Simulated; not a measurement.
**Single-point calculation of CH5F2O (charge +1)**

System: CH5F2O, charge +1, SMILES [OH3+].FCF.
Method: RKS PBE0-D4/def2-TZVPPD.

The geometry is a complex of two molecules. The geometry comes from this level: PBE0-D4/def2-TZVP.

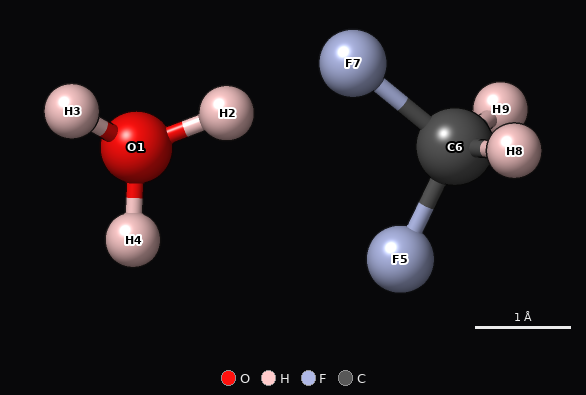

**Figure 1.** The input geometry (ball-and-stick view, seen at a tilt; atoms are numbered from 1 in the order of the input).

Key numbers:

```csv
quantity,value
outcome,converged
total energy,−8586.5835 eV
mean-field energy,−8586.5261 eV
dispersion energy,−0.0574 eV
SCF solution under orbital rotations,stable
HOMO,−15.32 eV
LUMO,−5.74 eV
hardware,"4 threads of Arm Neoverse V2, 23 GiB of memory available, shared host"
wall time,1.9 s (CPU time 7 s)
peak memory,0.45 GiB
```

Input:
```yaml
crystal:
  periodic: [false, false, false]
  atoms:
    - {symbol: O, position_ang: [0.056057, -0.121822, -1.826987]}
    - {symbol: H, position_ang: [0.316201, 0.194949, -0.881766]}
    - {symbol: H, position_ang: [0.152370, 0.559392, -2.514241]}
    - {symbol: H, position_ang: [-0.820037, -0.544096, -1.855281]}
    - {symbol: F, position_ang: [-0.918841, -0.754983, 0.963180]}
    - {symbol: C, position_ang: [0.057378, -0.029947, 1.523231]}
    - {symbol: F, position_ang: [0.717023, 0.605476, 0.442117]}
    - {symbol: H, position_ang: [-0.352886, 0.763489, 2.145223]}
    - {symbol: H, position_ang: [0.792634, -0.672458, 2.004523]}
basis:
  gaussian: {orbitals: "def2-TZVPPD.json"}
total_charge: 1
hamiltonian: {xc: pbe0, dispersion: d4}
output: {orbitals: {seedname: orbitals}}
```

Run as:
```bash
dft run in.yaml --threads 4 --pin off --events-out ev --progress --plain --max-ram 9574MiB
```

The program's output:
```
Functional definition: PBE0
  name "PBE0"
  cite "Adamo & Barone, J. Chem. Phys. 110, 6158 (1999) doi:10.1063/1.478522"
  cite "Perdew, Burke & Ernzerhof, Phys. Rev. Lett. 77, 3865 (1996) doi:10.1103/PhysRevLett.77.3865"
  parent pbe
  parameter a = 0.25
  parameter kappa = 0.804
  parameter beta = 0.06672455060314922
  exchange = (1 - a)*pbe_x(kappa = kappa, mu = beta*pi^2/3) + a*exact_x
  correlation = pbe_c(beta = beta)
1047 factors; their error is unknown
mean field evaluation 1: about -8576.9431 eV, gradient 8.3e1 eV
mean field evaluation 2: about -8571.3683 eV, gradient 1.0e2 eV
mean field evaluation 4: about -8586.4964 eV, gradient 3.4e0 eV
mean field evaluation 8: about -8586.5160 eV, gradient 3.5e-2 eV
mean field evaluation 16: about -8586.5260 eV, gradient 5.9e-5 eV
mean field -8586.52603664 eV, -315.5490116902 hartree, gradient 5.9e-5 eV, S^2 0.000000; 0 other end points of the search recorded, 0 dependent functions left out
reference -8586.52607452 eV, -315.5490130822 hartree; 18, 18 occupied and 224, 224 virtual orbitals, 1047 factors
Total energy: -8586.58350378 eV, -315.5511235685 hartree
```

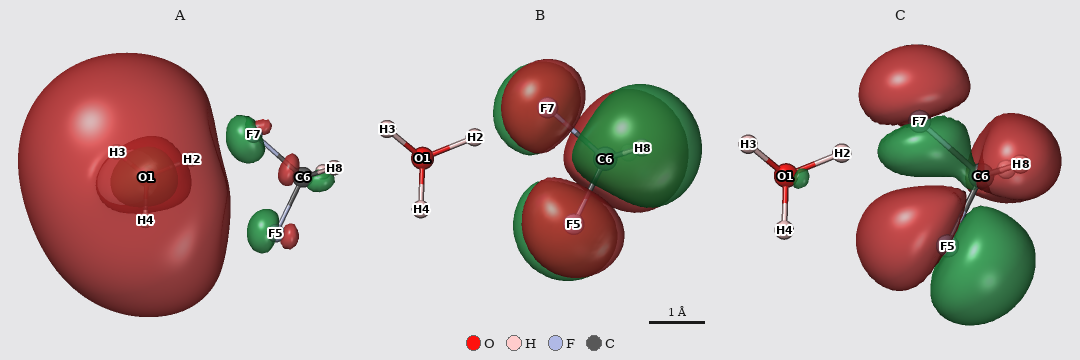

**Figure 2.** Three frontier orbitals at ±0.06 Å⁻³ᐟ² (green and red are the two phases). C is the HOMO−1 (−17.11 eV). B is the HOMO (−15.32 eV). By Hirshfeld shares it lies mainly on F5 (35 %), C6 (25 %), F7 (15 %), H9 (15 %) and H8 (15 %). A is the LUMO (−5.74 eV). By Hirshfeld shares it lies mainly on H3 (35 %), H4 (30 %) and O1 (20 %). The HOMO–LUMO gap is 9.58 eV between the orbital energies.

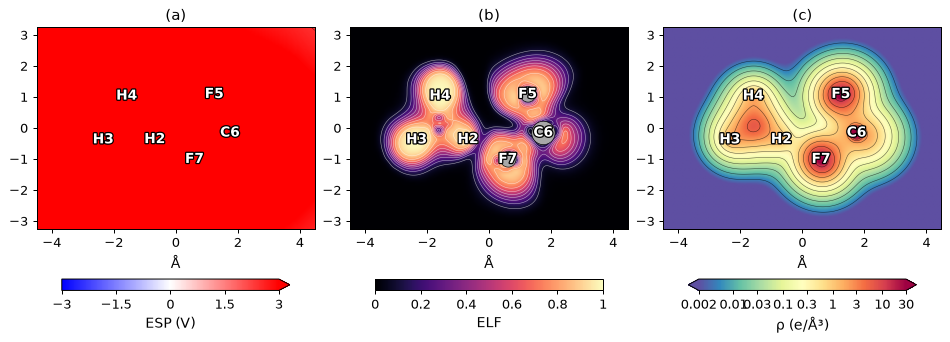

**Figure 3.** (a) electrostatic potential; (b) electron localisation function; (c) total electron density on the plane of atoms F5, C6 and F7. Grey discs, where drawn, cover atomic cores. Atoms in the plane: H, F and C. F7···H2 (1.44 Å): ρ at the midpoint is about 1.2 e/Å³, with its minimum of 0.51 e/Å³ about 1.0 Å from F; the ELF is only about 0.30 between them; a closed-shell contact with the geometry of a hydrogen bond. C–F (1.42 Å): ρ is about 1.9 e/Å³ halfway, with its minimum of 1.5 e/Å³ about 0.5 Å from C; the ELF peaks at about 0.85 between the atoms, which marks a shared but strongly polarised pair. The potential has no marked negative region in this plane.

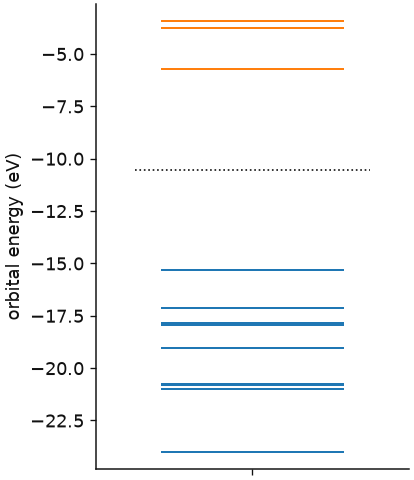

**Figure 4.** Orbital energies near the frontier; the dotted line parts filled from empty levels, and levels within 0.02 eV of each other stand side by side. Highest filled −15.32 eV, lowest empty −5.74 eV, 9.58 eV apart.
